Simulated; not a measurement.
**V$_{2}$BN: a changed input and its effect**

System: V$_{2}$BN (Pmm2, 8 atoms in the cell).
Method of run A: DFT PBE, scalar-relativistic, plane waves, PAW, spin-polarised.

The structure was made by a generator, so it may or may not be a known phase. Text and figures count atoms from 1; the logs count them from 0 in places.

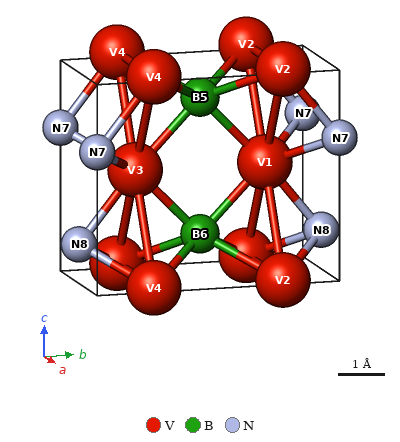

The input geometry (ball-and-stick view of the cell of the calculation, seen slightly off an axis; atoms are numbered from 1 in the order of the input). An atom can appear more than once, as a periodic image.

## The input, run A
```yaml
crystal:
  lattice:
    - [2.8311070246, 0.0, 0.0]
    - [0.0, 5.6108782042, 0.0]
    - [0.0, 0.0, 4.7773831553]
  atoms:
    - { symbol: V, position: [0.5, 0.7678730408, 0.521900047], spin: 2.0 }
    - { symbol: V, position: [0.0, 0.7665366017, 0.0213665577], spin: 2.0 }
    - { symbol: V, position: [0.5, 0.2321269592, 0.521900047], spin: 2.0 }
    - { symbol: V, position: [0.0, 0.2334633983, 0.0213665577], spin: 2.0 }
    - { symbol: B, position: [0.5, 0.5, 0.8483753567] }
    - { symbol: B, position: [0.5, 0.5, 0.2003305488] }
    - { symbol: "N", position: [0.0, 0.0, 0.6798432504] }
    - { symbol: "N", position: [0.5, 0.0, 0.1849863294] }
basis:
  ecutwfc: 420
kpoints:
  mp_grid: { grid: [6, 4, 4] }
hamiltonian:
  xc: pbe
scf:
  occupations: { method: gaussian, width: 0.1 }
  lower_state_search: "off"
output:
  forces: true
  stress: true
  eigenvalues: true
  populations: true
magnetization:
  spin_polarized: true
```

Launched with:
```bash
dft run input.yaml --threads 1 --pin off --max-ram 2560MiB --backend cpu --events-out ev --progress --plain --runs-dir out
```

Hardware: 1 thread of Arm Neoverse V1, 24 GiB of memory available, shared host.

## Output, shortened to warnings, some set-up lines, iterations and results (run A)
```
WARN: the starting moments were not kept: the SCF closed with an absolute magnetisation of 1.6e-5 μB, where they sum to 8 μB in size (4 sites). That is at most 0.1 of that sum. Measured as dr2_m measures the in/out step, that magnetisation stands 3.2e-11 eV from none, at or under the dr2_threshold of 1.0e-7 eV: it is no larger than a step whose dr2_m would equal this threshold. The system may …
Basis set: ecut = 420 eV, 1505 PW (Γ), exchange–correlation on 40×80×64 points (8 copies of the dense FFT grid, shifted against one another)
Symmetry: 4 space group operations
k-points: 36 of 96 (time reversal used)
Initial density: superposition of atomic densities (chi_scale 0.1, normalization cell, long waves kept (reshape's long-wave potential 0.25 eV rms))
[...]
SCF iter   1: F=—  HF=-12738.717818 eV  |F-HF|=—  |Δ(HF+E_count)|=         —  Δρ=1.29e-1 (↑1.29e-1 ↓7.75e-2)  dr2=3.31e1  dr2_m=5.38e0  M=3.330 μB ∫|m|=3.980 μB  β_m=0.30  …
SCF iter   2: F=—  HF=-12735.989433 eV  |F-HF|=—  |Δ(HF+E_count)|=    2.73e0  Δρ=7.98e-2 (↑7.98e-2 ↓6.35e-2)  dr2=1.43e1  dr2_m=2.78e0  M=3.172 μB ∫|m|=3.831 μB  β_m=0.30  …
SCF iter   3: F=—  HF=-12734.241861 eV  |F-HF|=—  |Δ(HF+E_count)|=    1.75e0  Δρ=5.82e-2 (↑4.03e-2 ↓5.82e-2)  dr2=1.92e0  dr2_m=1.54e0  M=2.929 μB ∫|m|=3.565 μB  β_m=0.30  …
SCF iter   4: F=—  HF=-12734.238164 eV  |F-HF|=—  |Δ(HF+E_count)|=   3.70e-3  Δρ=4.63e-2 (↑3.96e-2 ↓4.63e-2)  dr2=7.78e-1  dr2_m=1.17e0  M=2.472 μB ∫|m|=3.066 μB  β_m=0.30  …
SCF iter   5: F=—  HF=-12734.277594 eV  |F-HF|=—  |Δ(HF+E_count)|=   3.94e-2  Δρ=3.61e-2 (↑3.61e-2 ↓3.54e-2)  dr2=1.97e-1  dr2_m=8.55e-1  M=2.119 μB ∫|m|=2.659 μB  β_m=0.30  …
[... 14 lines ...]
SCF iter  20: F=—  HF=-12734.637465 eV  |F-HF|=—  |Δ(HF+E_count)|=   9.51e-7  Δρ=1.63e-5 (↑1.63e-5 ↓9.29e-6)  dr2=6.44e-7  dr2_m=2.72e-8  M=-0.001 μB ∫|m|=0.001 μB  β_m=0.99  …
SCF iter  21: F=-12734.637465 eV  HF=-12734.637465 eV  |F-HF|=2.61e-8  |Δ(HF+E_count)|=   1.17e-8  Δρ=4.70e-6 (↑4.70e-6 ↓2.58e-6)  dr2=3.34e-8  dr2_m=3.99e-9  M=-0.000 μB …
SCF iter  22: F=-12734.637465 eV  HF=-12734.637465 eV  |F-HF|=1.05e-8  |Δ(HF+E_count)|=   5.90e-9  Δρ=1.79e-6 (↑1.49e-6 ↓1.79e-6)  dr2=1.17e-8  dr2_m=3.05e-10  M=-0.000 μB …
SCF iter  23: F=-12734.637465 eV  HF=-12734.637465 eV  |F-HF|=1.23e-9  |Δ(HF+E_count)|=  5.98e-10  Δρ=6.69e-7 (↑5.81e-7 ↓6.69e-7)  dr2=1.52e-9  dr2_m=3.53e-11  M=-0.000 μB …
SCF 1 converged in 23 iterations: F = -12734.637465 eV  dr2 = 1.52e-9
SCF converged after 23 iterations
Magnetization: -0.0000 μB (34.0000 up, 34.0000 down)
Absolute magnetization: 0.0000 μB (∫|ρ↑−ρ↓|, with the PAW one-centre terms)
Spin contamination: 0.0000 ħ² per cell (⟨S²⟩ above its minimum at these occupations)
Per-site moments (μB) at R_I (Å): [(-1.6755565555516124e-6, 0.8523377091972695), (-1.008927425622111e-6, 0.8584297869447344), (-1.6755565555516122e-6, 0.8523377091972694), (-1.008927425622112e-6, 0.8584297869447346), (9.291548348348193e-8, 0.6935877325405528), (3.1750655102717194e-7, …
Free energy (F): -12734.637465 eV
Harris-Foulkes:  -12734.637465 eV  (|F-HF|=1.23e-9)
Internal energy: -12734.609199 eV  (E = F + TS)
E sigma→0 (E₀):  -12734.623332 eV
Entropy (-TS):   -0.028265 eV (-3.533 meV/atom)
Fermi energy:    15.806427 eV
--- Per-component energies (eV) ---
  E_band       = -538.757345
  E_kinetic    = 1709.528843
  E_local      = -4334.224318  (includes V_loc(G=0)·N_el)
  E_nonlocal   = -75.024218
  E_hartree    = 1943.219905
  E_xc         = -710.133175
  E_vxc        = -896.021901  (∫ρ·V_xc dr)
  E_paw        = -4859.416090  (= ΣΔE_a)
  E_vpaw       = -829.457414  (= ΣTr[D̂ρ^β])
  E_aug_tail   = 0.001197  (compensation charges beyond the density's cutoff)
  E_ewald      = -6408.561342
  E_smearing   = -0.028265  (= −TS)
  E_closure    = -0.000000  (closes the sum)
  Σ components = -12734.637465   (vs F -12734.637465, Δ=0.00e0)
--- Forces (eV/Å), atoms counted from 1 ---
  atom   1  V      0.00000000    -0.00676447     0.01117578
  atom   2  V     -0.00000000     0.01202546    -0.02812656
  atom   3  V     -0.00000000     0.00676447     0.01117578
  atom   4  V     -0.00000000    -0.01202546    -0.02812656
  atom   5  B     -0.00000000     0.00000000     0.04285859
  atom   6  B      0.00000000    -0.00000000    -0.01813594
  atom   7  N      0.00000000    -0.00000000     0.02887026
  atom   8  N      0.00000000     0.00000000    -0.01969280
  max |Σ_I F_I| component: 1.45e-6 eV/Å
--- Stress (GPa, compression-positive) ---
        0.159867      -0.000000      -0.000000
       -0.000000      -0.307303       0.000000
       -0.000000       0.000000      -0.354196
  P = ⅓ Tr σ = -0.1672 GPa (-1.672 kbar)
--- Löwdin populations: 8 sites ---
  site symbol       q [e]    m [muB]
     0      V     12.1952    -0.0000
     1      V     12.1845    -0.0000
     2      V     12.1952    -0.0000
     3      V     12.1845    -0.0000
     4      B      3.7758     0.0000
     5      B      3.7101     0.0000
     6      N      5.7301     0.0000
     7      N      5.7184     0.0000
  spilling = 0.004504 (of n_electrons = 68.000000)
```

For run B the input was changed thus:
```diff
-    - { symbol: V, position: [0.5, 0.7678730408, 0.521900047], spin: 2.0 }
-    - { symbol: V, position: [0.0, 0.7665366017, 0.0213665577], spin: 2.0 }
-    - { symbol: V, position: [0.5, 0.2321269592, 0.521900047], spin: 2.0 }
-    - { symbol: V, position: [0.0, 0.2334633983, 0.0213665577], spin: 2.0 }
+    - { symbol: V, position: [0.5, 0.7678730408, 0.521900047] }
+    - { symbol: V, position: [0.0, 0.7665366017, 0.0213665577] }
+    - { symbol: V, position: [0.5, 0.2321269592, 0.521900047] }
+    - { symbol: V, position: [0.0, 0.2334633983, 0.0213665577] }
-  populations: true
-magnetization:
-  spin_polarized: true
```

Predict how the results change.

The energy is the same within 0.01 meV per atom. The SCF takes 8 iterations against 23. On the same kind of shared host run B took about 0.16 times as long. The two runs start from different initial densities, which also moves the count.

## Output, shortened to warnings, some set-up lines, iterations and results (run B)
```
Basis set: ecut = 420 eV, 1505 PW (Γ), exchange–correlation on 40×80×64 points (8 copies of the dense FFT grid, shifted against one another)
Symmetry: 4 space group operations
k-points: 36 of 96 (time reversal used)
Initial density: superposition of atomic densities (neutral atoms: chi_scale 0, normalization atom), corrected by the library's trained network
[...]
SCF iter   1: F=—  HF=-12734.650909 eV  |F-HF|=—  |Δ(HF+E_count)|=         —  Δρ=1.19e-2  dr2=1.65e-1  ethr=1.77e-3  ⟨swp⟩=4.6  Hψ=5169  notcnv=0
SCF iter   2: F=—  HF=-12734.640593 eV  |F-HF|=—  |Δ(HF+E_count)|=   1.03e-2  Δρ=5.76e-3  dr2=4.07e-2  ethr=2.42e-4  ⟨swp⟩=1.1  Hψ=1802  notcnv=0
SCF iter   3: F=—  HF=-12734.637661 eV  |F-HF|=—  |Δ(HF+E_count)|=   2.93e-3  Δρ=1.18e-3  dr2=1.69e-3  ethr=5.99e-5  ⟨swp⟩=2.1  Hψ=1629  notcnv=0
SCF iter   4: F=—  HF=-12734.637471 eV  |F-HF|=—  |Δ(HF+E_count)|=   1.90e-4  Δρ=4.46e-4  dr2=2.06e-4  ethr=2.48e-6  ⟨swp⟩=2.0  Hψ=1987  notcnv=0
SCF iter   5: F=—  HF=-12734.637438 eV  |F-HF|=—  |Δ(HF+E_count)|=   3.27e-5  Δρ=1.30e-4  dr2=1.58e-5  ethr=3.04e-7  ⟨swp⟩=2.0  Hψ=1978  notcnv=0
SCF iter   6: F=—  HF=-12734.637465 eV  |F-HF|=—  |Δ(HF+E_count)|=   2.68e-5  Δρ=4.06e-5  dr2=2.08e-6  ethr=2.33e-8  ⟨swp⟩=2.0  Hψ=1976  notcnv=0
SCF iter   7: F=—  HF=-12734.637465 eV  |F-HF|=—  |Δ(HF+E_count)|=   1.60e-7  Δρ=1.24e-5  dr2=1.61e-7  ethr=3.05e-9  ⟨swp⟩=2.1  Hψ=1790  notcnv=0
SCF iter   8: F=-12734.637465 eV  HF=-12734.637465 eV  |F-HF|=1.31e-8  |Δ(HF+E_count)|=   9.38e-9  Δρ=4.84e-6  dr2=2.35e-8  ethr=1.47e-10  ⟨swp⟩=8.5  Hψ=5246  notcnv=0
SCF 1 converged in 8 iterations: F = -12734.637465 eV  dr2 = 2.35e-8
SCF converged after 8 iterations
Free energy (F): -12734.637465 eV
Harris-Foulkes:  -12734.637465 eV  (|F-HF|=1.31e-8)
Internal energy: -12734.609199 eV  (E = F + TS)
E sigma→0 (E₀):  -12734.623332 eV
Entropy (-TS):   -0.028266 eV (-3.533 meV/atom)
Fermi energy:    15.806409 eV
--- Per-component energies (eV) ---
  E_band       = -538.758265
  E_kinetic    = 1709.528775
  E_local      = -4334.227823  (includes V_loc(G=0)·N_el)
  E_nonlocal   = -75.023396
  E_hartree    = 1943.223181
  E_xc         = -710.132885
  E_vxc        = -896.021525  (∫ρ·V_xc dr)
  E_paw        = -4859.416905  (= ΣΔE_a)
  E_vpaw       = -829.457803  (= ΣTr[D̂ρ^β])
  E_aug_tail   = 0.001197  (compensation charges beyond the density's cutoff)
  E_ewald      = -6408.561342
  E_smearing   = -0.028266  (= −TS)
  E_closure    = 0.000000  (closes the sum)
  Σ components = -12734.637465   (vs F -12734.637465, Δ=0.00e0)
--- Forces (eV/Å), atoms counted from 1 ---
  atom   1  V      0.00000000    -0.00683336     0.01116545
  atom   2  V     -0.00000000     0.01196483    -0.02810127
  atom   3  V     -0.00000000     0.00683336     0.01116545
  atom   4  V      0.00000000    -0.01196483    -0.02810127
  atom   5  B     -0.00000000     0.00000000     0.04284035
  atom   6  B      0.00000000    -0.00000000    -0.01814480
  atom   7  N      0.00000000    -0.00000000     0.02883017
  atom   8  N      0.00000000     0.00000000    -0.01966194
  max |Σ_I F_I| component: 7.88e-6 eV/Å
--- Stress (GPa, compression-positive) ---
        0.159727      -0.000000      -0.000000
       -0.000000      -0.306794       0.000000
       -0.000000       0.000000      -0.353961
  P = ⅓ Tr σ = -0.1670 GPa (-1.670 kbar)
```

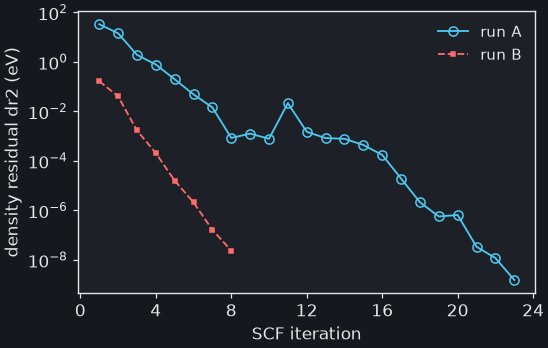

Convergence of the two runs: density residual dr2 against the SCF iteration. Run A takes 23 iterations in all, and run B takes 8.

## The two runs side by side

| quantity | run A | run B |
| --- | --- | --- |
| outcome | converged | converged |
| free energy per atom (eV) | −1591.8297 | −1591.8297 |
| energy per atom, smearing taken to zero (eV) | −1591.8279 | −1591.8279 |
| gap on the mesh (eV) | 0.00 | 0.00 |
| net moment of the cell (μB) | 0.00 | – |
| absolute moment of the cell (μB) | 0.00 | – |
| pressure (GPa) | −0.17 | −0.17 |
| largest force (eV/Å) | 0.043 | 0.043 |
| SCF iterations | 23 | 8 |
| irreducible k-points | 36 | 36 |
| plane waves at Γ | 1505 | 1505 |
| wall time (shared host) | 65 s | 10 s |

For run A: Warnings: some starting moments were not kept. For run B: The run has no spin polarisation, so a magnetic state may lie lower.
